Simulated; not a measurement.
# Spinning sidebands of ³¹P in Li₂VPO₄F

Li₂VPO₄F in the triclinic space group P1. Each V ion has spin 3/2; the little of its spin density that sits at the other nuclei shifts their NMR lines. That density was computed with PBEsol (U = 3.25 eV on V), relaxed atoms and all moments parallel, and scaled down to the polarisation that a field gives above the ordering temperature, as S(S + 1)/(T − θ), with θ set to zero, which leaves the size of the shifts rough. The spread of the sidebands comes from the dipole fields of the ions. The spectra are drawn for 11.7 T (201.8 MHz) and 320 K, with lines of a set width; real ones are often much broader and then run together.

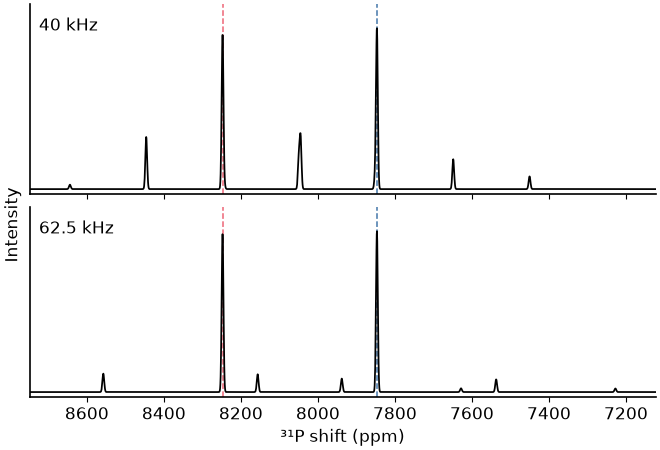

The isotropic lines stand at 7847 ppm (P(1)) and 8248 ppm (P(2)) (dashed) in both spectra. All others are sidebands, 198 ppm apart at 40 kHz and 310 ppm at 62.5 kHz, so they move when the rate changes and give themselves away. Faster spinning also leaves fewer of them. Orbital shifts and those from an anisotropic g aren't included. The structure is taken as given: this run doesn't tell whether it is the form that the compound takes at room conditions.

The run (SCF and fields at the nuclei, PBEsol+U, spin-polarised, Li2VPO4F, 18 atoms, k-mesh 4×4×3, cutoff 420 eV) took 38 s on 4 threads of Arm Neoverse V2, shared host.
